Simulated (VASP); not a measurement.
# Gap, carriers and strain in AgCl, part 6 of 6

Aim: the gap of AgCl, the masses at its band edges and their response to strain. The start is a computed cell from the Materials Project.

VASP 6.6.1, plane waves and PAW; the level of theory is named at each step.

So far, least gap on mesh and path (eV): step 3 (bands on a dense mesh) 0.304; step 8 (k-mesh 8×8×8, points per path segment 16) 0.304; step 10 (k-mesh 8×8×8, points per path segment 16, strain hydrostatic …) 0.309; step 14 (k-mesh 8×8×8, points per path segment 16, strain along x -0.5 %) 0.299; step 16 (k-mesh 8×8×8, points per path segment 16, strain along x 0.5 %) 0.298.

## (18) Orbitals for bands with HSE06

This step: PBE; plane waves and PAW (Ag, Cl) (VASP 6.6.1).

The hybrid starts from PBE orbitals, which saves many expensive cycles.

Input file INCAR:

```
SYSTEM = AgCl
PREC = Accurate
ENCUT = 400
EDIFF = 1E-05
NELM = 100
ISMEAR = 0
SIGMA = 0.02
LREAL = .FALSE.
ALGO = Normal
GGA = PE
NBANDS = 15
LASPH = .TRUE.
LORBIT = 11
LWAVE = .TRUE.
LCHARG = .FALSE.
KPAR = 4
```

Input file POSCAR:

```
AgCl
1.0
    3.4339730000      0.0000000000      0.0000000000
    0.0000000000      3.4339730000      0.0000000000
    0.0000000000      0.0000000000      3.4339730000
Ag Cl
1 1
Direct
    0.0000000000      0.0000000000      0.0000000000
    0.5000000000      0.5000000000      0.5000000000
```

Input file KPOINTS:

```
Automatic mesh
0
Gamma
4 4 4
0 0 0
```

The projector-augmented-wave data sets are Ag and Cl (LDA family, release 64).

Run with:

```bash
$ mpirun -np 4 vasp_std
```

The log of the run:

```text
[banner, memory and clock lines left out]
running    4 mpi-ranks, on    1 nodes
 distrk:  each k-point on    1 cores,    4 groups
 distr:  one band on    1 cores,    1 groups

 POSCAR found type information on POSCAR AgCl
 POSCAR found :  2 types and       2 ions
|                                                                             |
|               ----> ADVICE to this user running VASP <----                  |
|                                                                             |
|     You enforced a specific xc type in the INCAR file but a different       |
|     [... a line on the potential file left out ...]
|     I HOPE YOU KNOW WHAT YOU ARE DOING!                                     |
|                                                                             |

 LDA part: xc-table for (Slater+PW92), standard interpolation
 POSCAR, INCAR and KPOINTS ok, starting setup
 FFT: planning ... GRIDC
 FFT: planning ... GRID_SOFT
 FFT: planning ... GRID
 WAVECAR not read
 entering main loop
       N       E                     dE             d eps       ncg     rms          rms(c)
DAV:   1     0.847238163126E+02    0.84724E+02   -0.77676E+03   316   0.879E+02
DAV:   2    -0.267099906266E+01   -0.87395E+02   -0.81906E+02   384   0.209E+02
DAV:   3    -0.537707051666E+01   -0.27061E+01   -0.27026E+01   314   0.396E+01
DAV:   4    -0.539400390698E+01   -0.16933E-01   -0.16932E-01   398   0.344E+00
DAV:   5    -0.539419912181E+01   -0.19521E-03   -0.19521E-03   321   0.359E-01    0.550E+00
DAV:   6    -0.511416599383E+01    0.28003E+00   -0.29610E-01   351   0.733E+00    0.394E+00
DAV:   7    -0.509446558880E+01    0.19700E-01   -0.14325E-01   321   0.281E+00    0.212E+00
DAV:   8    -0.509039650110E+01    0.40691E-02   -0.77394E-03   356   0.846E-01    0.354E-01
DAV:   9    -0.509013696075E+01    0.25954E-03   -0.60113E-04   384   0.341E-01    0.390E-02
DAV:  10    -0.509016119282E+01   -0.24232E-04   -0.10546E-04   349   0.107E-01    0.439E-02
DAV:  11    -0.509016802336E+01   -0.68305E-05   -0.63289E-06   206   0.253E-02
   1 F= -.50901680E+01 E0= -.50901680E+01  d E =-.113868E-32
 writing wavefunctions
```

Wall time 3.6 s (4 MPI ranks of Intel Xeon Platinum 8488C (Sapphire Rapids), shared host); peak memory 0.51 GiB; 12 s of CPU time.

OUTCAR, selected parts (step 18):

```text
   k-points           NKPTS =     10   k-points in BZ     NKDIM =     10   number of bands    NBANDS=     15

   NELECT =      18.0000    total number of electrons

 E-fermi :   4.1175

 k-point     1 :       0.0000    0.0000    0.0000
  band No.  band energies     occupation
    ...
      5       2.1479      2.00000
      6       2.1479      2.00000
      7       2.4667      2.00000
      8       2.4667      2.00000
      9       2.4667      2.00000
     10       4.5246      0.00000
     11      13.3743      0.00000
     12      13.3743      0.00000
     13      17.6032      0.00000
     14      17.6032      0.00000
    ...

  Total       -0.0888251     -0.0888251     -0.0888251     -0.0000000     -0.0000000     -0.0000000
  in kB       -3.5144366     -3.5144366     -3.5144366     -0.0000000     -0.0000000     -0.0000000
  external PRESSURE =      -3.5144366 kB  Pullay stress =       0.0000000 kB

  FREE ENERGIE OF THE ION-ELECTRON SYSTEM (eV)
  ---------------------------------------------------
  free  energy   TOTEN  =        -5.0901680234 eV

  energy  without entropy=       -5.0901680234  energy(sigma->0) =       -5.09016802

[... 7 parts as in an earlier step ...]

[... 10 further parts left out ...]
```

The PAW data sets were made with LDA, a small mismatch for this functional.

A gap read on the k-mesh alone can miss the band edges.

Numbers from this step:

```yaml
electronic_cycles: 11
bands: 15
irreducible_k_points: 10
symmetry_operations: 48
free_energy_toten: -5.090 eV
fermi_energy: 4.117 eV
pressure: -0.3514 GPa
gap_on_the_k_mesh: 0.5733 eV
least_direct_gap_on_the_k_mesh: 2.058 eV
```

At this level the gap is 0.57 eV on the k-mesh of the self-consistent run, which can miss the band edges.

## (19) Bands with HSE06

This step: HSE06; plane waves and PAW (Ag, Cl) (VASP 6.6.1).

A quarter of screened exact exchange corrects much of the semilocal gap error; its cost forces a coarser mesh.

Input file INCAR:

```
SYSTEM = AgCl
PREC = Accurate
ENCUT = 400
EDIFF = 1E-06
NELM = 100
ISMEAR = 0
SIGMA = 0.02
LREAL = .FALSE.
ALGO = Normal
LHFCALC = .TRUE.
AEXX = 0.25
GGA = PE
HFSCREEN = 0.2
LASPH = .TRUE.
NBANDS = 15
PRECFOCK = Fast
LORBIT = 11
LWAVE = .FALSE.
LCHARG = .FALSE.
KPAR = 4
ISIF = 2
```

POSCAR is that of step 18.

KPOINTS is that of step 18.

Input file KPOINTS_OPT:

```
Line mode
8
Line-mode
Reciprocal
  0.00000000   0.00000000   0.00000000 GAMMA
  0.00000000   0.50000000   0.00000000 X

  0.00000000   0.50000000   0.00000000 X
  0.50000000   0.50000000   0.00000000 M

  0.50000000   0.50000000   0.00000000 M
  0.00000000   0.00000000   0.00000000 GAMMA

  0.00000000   0.00000000   0.00000000 GAMMA
  0.50000000   0.50000000   0.50000000 R

  0.50000000   0.50000000   0.50000000 R
  0.00000000   0.50000000   0.00000000 X

  0.50000000   0.50000000   0.00000000 M
  0.50000000   0.50000000   0.50000000 R
```

The run starts from files that an earlier step left in the folder.

Run with:

```bash
$ mpirun -np 4 vasp_std
```

The log of the run:

```text
[banner, memory and clock lines left out]
running    4 mpi-ranks, on    1 nodes
 distrk:  each k-point on    1 cores,    4 groups
 distr:  one band on    1 cores,    1 groups

 POSCAR found type information on POSCAR AgCl
 POSCAR found :  2 types and       2 ions
 [... a notice as in an earlier step ...]

 LDA part: xc-table for (Slater+PW92), standard interpolation
 found WAVECAR, reading the header
 POSCAR, INCAR and KPOINTS ok, starting setup
 FFT: planning ... GRIDC
 FFT: planning ... GRID_SOFT
 FFT: planning ... GRID
 reading WAVECAR
 the WAVECAR file was read successfully
 initial charge from wavefunction
 entering main loop
       N       E                     dE             d eps       ncg     rms          rms(c)
DAV:   1    -0.637445867936E+01   -0.63745E+01   -0.25167E-01   314   0.710E+00    0.109E+00
DAV:   2    -0.637238545335E+01    0.20732E-02   -0.57113E-02   314   0.295E+00    0.728E-01
DAV:   3    -0.637142518547E+01    0.96027E-03   -0.70948E-03   335   0.977E-01    0.505E-01
DAV:   4    -0.637143599955E+01   -0.10814E-04   -0.43985E-04   321   0.198E-01    0.310E-01
DAV:   5    -0.637142894036E+01    0.70592E-05   -0.42754E-05   335   0.714E-02    0.185E-01
DAV:   6    -0.637142945491E+01   -0.51455E-06   -0.12756E-05   349   0.322E-02    0.114E-01
DAV:   7    -0.637142946885E+01   -0.13944E-07   -0.22593E-06   328   0.136E-02
   1 F= -.63714295E+01 E0= -.63714295E+01  d E =-.112438E-28
 Start KPOINTS_OPT (optional k-point list driver)
k-point batch [1-10\48]
       N       E                     dE             ncg
DAV:   1     0.990692564619E+03   -0.14798E+04      324
DAV:   2    -0.992458992150E+02   -0.10899E+04      356
DAV:   3    -0.146952167457E+03   -0.47706E+02      328
DAV:   4    -0.147526828306E+03   -0.57466E+00      377
DAV:   5    -0.147531262931E+03   -0.44346E-02      377
DAV:   6    -0.147531315073E+03   -0.52141E-04      356
DAV:   7    -0.147531315892E+03   -0.81957E-06      330
[...]
k-point batch [41-48\48]
       N       E                     dE             ncg
DAV:   1     0.152427367087E+04   -0.44704E+04      248
DAV:   2     0.689857834381E+03   -0.83442E+03      296
DAV:   3     0.654660847329E+03   -0.35197E+02      268
DAV:   4     0.654274845129E+03   -0.38600E+00      324
DAV:   5     0.654271544226E+03   -0.33009E-02      303
DAV:   6     0.654271508767E+03   -0.35460E-04      303
DAV:   7     0.654271508255E+03   -0.51162E-06      225
```

Run time: 2.5 min. Hardware: 4 MPI ranks; peak memory 0.95 GiB; 9.8 min of CPU time.

From OUTCAR (step 19):

```text
   k-points           NKPTS =     10   k-points in BZ     NKDIM =     64   number of bands    NBANDS=     15

   NELECT =      18.0000    total number of electrons

  exchange ACFDT corr.  =         0.00000000  see jH, gK, PRB 81, 115126

 E-fermi :   3.1312

 k-point     1 :       0.0000    0.0000    0.0000
  band No.  band energies     occupation
    ...
      5       0.6429      2.00000
      6       0.6429      2.00000
      7       1.5313      2.00000
      8       1.5313      2.00000
      9       1.5313      2.00000
     10       4.9982      0.00000
     11      13.8536      0.00000
     12      13.8536      0.00000
     13      18.6068      0.00000
     14      18.6068      0.00000
    ...

  Total       -0.1985865     -0.1985865     -0.1985865     -0.0000000      0.0000000      0.0000000
  in kB       -7.8572324     -7.8572324     -7.8572324     -0.0000000      0.0000000      0.0000000
  external PRESSURE =      -7.8572324 kB  Pullay stress =       0.0000000 kB

 POSITION                                       TOTAL-FORCE (eV/Angst)
 -----------------------------------------------------------------------------------
      0.00000      0.00000      0.00000         0.000000      0.000000      0.000000
      1.71699      1.71699      1.71699         0.000000      0.000000      0.000000
 -----------------------------------------------------------------------------------
    total drift:                               -0.000003     -0.000003     -0.000003

  FREE ENERGIE OF THE ION-ELECTRON SYSTEM (eV)
  ---------------------------------------------------
  free  energy   TOTEN  =        -6.3714294689 eV

  energy  without entropy=       -6.3714294689  energy(sigma->0) =       -6.37142947

[... 7 parts as in an earlier step ...]

[... 9 further parts left out ...]
```

The k-mesh is coarse for exact exchange; levels may shift by about 0.1 eV on a finer one.

Numbers from this step:

```
electronic cycles                 : 7
free energy (TOTEN)               : -6.371 eV
Fermi energy                      : 3.131 eV
pressure                          : -0.7857 GPa
least gap on mesh and path        : 2.021 eV
least direct gap on mesh and path : 3.467 eV
valence top at k                  : 0, 0.5, 0
```

The electronic bands at the labelled points (eV, zero at the valence-band top; v1 is the highest filled band, c1 the lowest empty one):

```tsv
point	v4	v3	v2	v1	c1	c2	c3	c4
Γ	-2.33	-1.45	-1.45	-1.45	2.02	10.88	10.88	15.63
X	-2.28	-1.83	0.00	0.00	6.35	7.30	10.89	11.67
M	-2.62	-2.62	-1.97	-0.78	4.27	10.67	10.67	12.14
Γ	-2.33	-1.45	-1.45	-1.45	2.02	10.88	10.88	15.63
R	-1.95	-0.33	-0.33	-0.33	6.18	6.18	6.18	8.78
X	-2.28	-1.83	0.00	0.00	6.35	7.30	10.89	11.67
jump to M	-2.62	-2.62	-1.97	-0.78	4.27	10.67	10.67	12.14
R	-1.95	-0.33	-0.33	-0.33	6.18	6.18	6.18	8.78
```

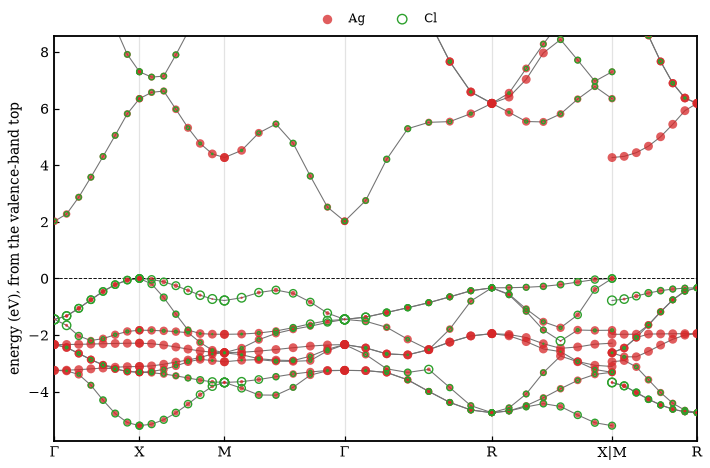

Electronic bands along the path; dots are coloured as in the legend, and their area grows with the weight.

## (20) Outcome

| Item | Value |
| --- | --- |
| gap, LDA | 0.304 eV |
| gap with spin-orbit coupling | 0.215 eV |
| gap, HSE06 without spin-orbit coupling | 2.02 eV |
| electron masses, over edge bands and x, y, z, with spin-orbit coupling | 0.18 to 0.18 electron masses |
| hole masses, over edge bands and x, y, z, with spin-orbit coupling | 0.57 to 1.2 electron masses |
| mean electronic dielectric constant | 6.22 |

What this shows: In this Pm-3m structure, which need not be the stable phase, the LDA gap is 0.30 eV and indirect; the smallest direct gap is 1.82 eV. Spin-orbit coupling changes the gap by -0.09 eV. HSE06, on a coarser mesh, gives 2.02 eV, 1.72 eV more. The two step lengths give masses within 3 % of each other, so the edges are near parabolic along x, y and z; other directions were not tested. The strain series leaves spin-orbit coupling out, which changes how the degenerate top splits under uniaxial strain, so those slopes would differ with it. Stretching all axes by 0.5 % moves the gap by -4 meV. Where a small direct gap sets a mass, a semilocal functional that makes the gap too small makes the mass too light; phonons, excitons and temperature are left out.

[Lines on the potential files, build, host, timing and source positions are cut from VASP's logs without a mark.]

[Logs are printed without paths, hosts, clocks, repeated set-up lines and the standing remarks that a program may print on its own settings, such as how far it seeks lower states.]

[Hosts, paths, dates, database ids (printed as entryN), source tags and the programs' standing remarks are cut or masked in the printed files.]

[In band tables of VASP the shares of atoms and orbitals are scaled to a sum of 1 inside the atoms' spheres.]
